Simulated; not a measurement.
**Er: density, localisation and related maps**

```
Er
1.0
     3.55880    0.00000    0.00000
    -1.77940    3.08201    0.00000
     0.00000    0.00000    5.58740
Er
2
Direct
  0.66667 0.33333 0.75000
  0.33333 0.66667 0.25000
```

Space group P6₃/mmc; computed pressure about 3 GPa in this cell; the SCF solution may not be the lowest one; no Hubbard U on the f states and no spin–orbit coupling; the program warned that a lower state may break the symmetry and an open shell was started evenly filled; spin-polarised.

Level of theory: Kohn-Sham DFT of a periodic cell, PBE, built-in PAW.

The density is the valence pseudo-density of a PAW calculation; it isn't the true density close to the nuclei.

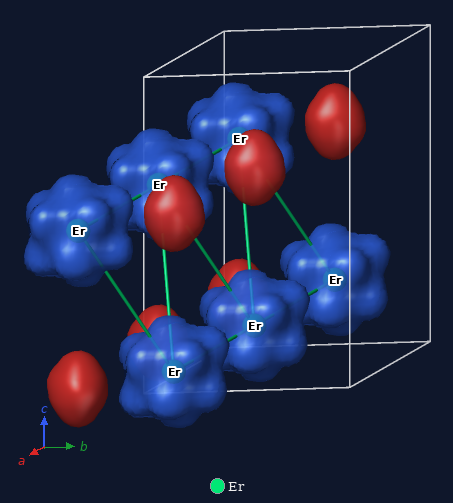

Figure 1. Isosurfaces of the spin density at +0.03 (blue) and −0.03 e/Å³ (red), seen slightly off an axis. Sticks mark near contacts.

Question: Which atoms carry the moments, and with what signs?

Answer: The spin density sits on Er: +2.3 μB (×2) in one cell of 2 atoms: parallel moments (a ferromagnetic arrangement) in this solution. The cell of the calculation (2 atoms) carries 4.3 μB of net spin moment.

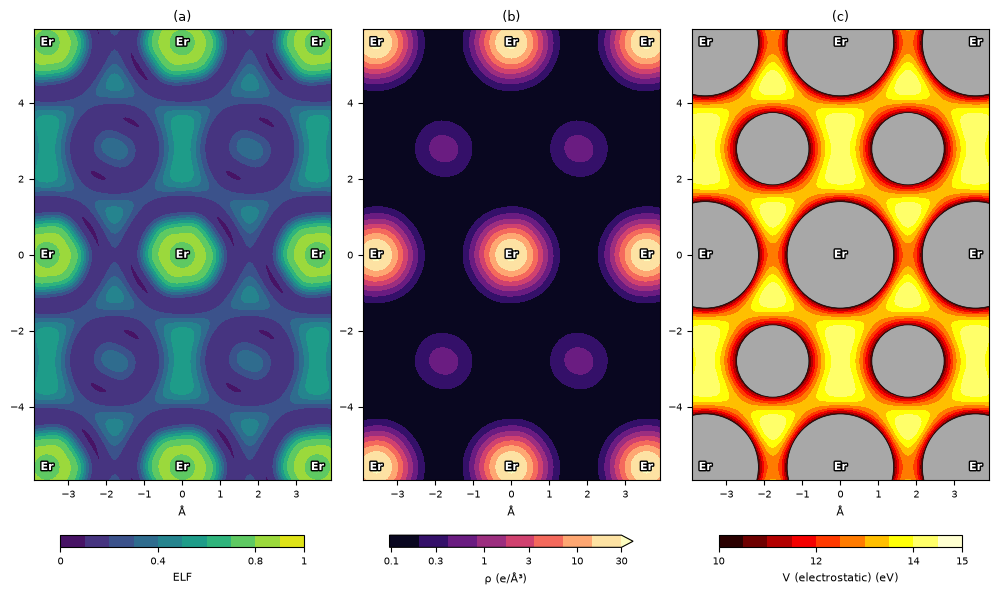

Figure 2. (a) ELF; (b) valence pseudo-density; (c) electrostatic potential energy of an electron on the (100) plane of the conventional cell. Grey discs cover the atomic cores in the potential map.

Question: What do the fields say about this system?

Answer:
- The section cuts through Er sites.
- Er–Er (3.56 Å): ρ is about 0.1 e/Å³ halfway; the ELF is about 0.20 at the midpoint (no localised pair shows between them).
- Between the atoms the lowest density in this plane is 0.1 e/Å³.
- The features right at Er lie inside the PAW spheres, where the map follows smoothed inner orbitals and isn't to be read closely.
- Outside the cores the potential energy rises away from the atoms and is highest about 2.0 Å from the nearest atoms; its zero is arbitrary.

The PBE band structure behind this (2 atoms in its input) needed 35 s of wall time on 2 threads of Intel Xeon Platinum 8488C (Sapphire Rapids), with a peak memory of 0.47 GiB. Launch command: `dft run input.yaml --threads 2 --pin off --max-ram 5632MiB --backend cpu --events-out ev --progress --plain --runs-dir out`. The host was shared with other jobs. The program was a development build.
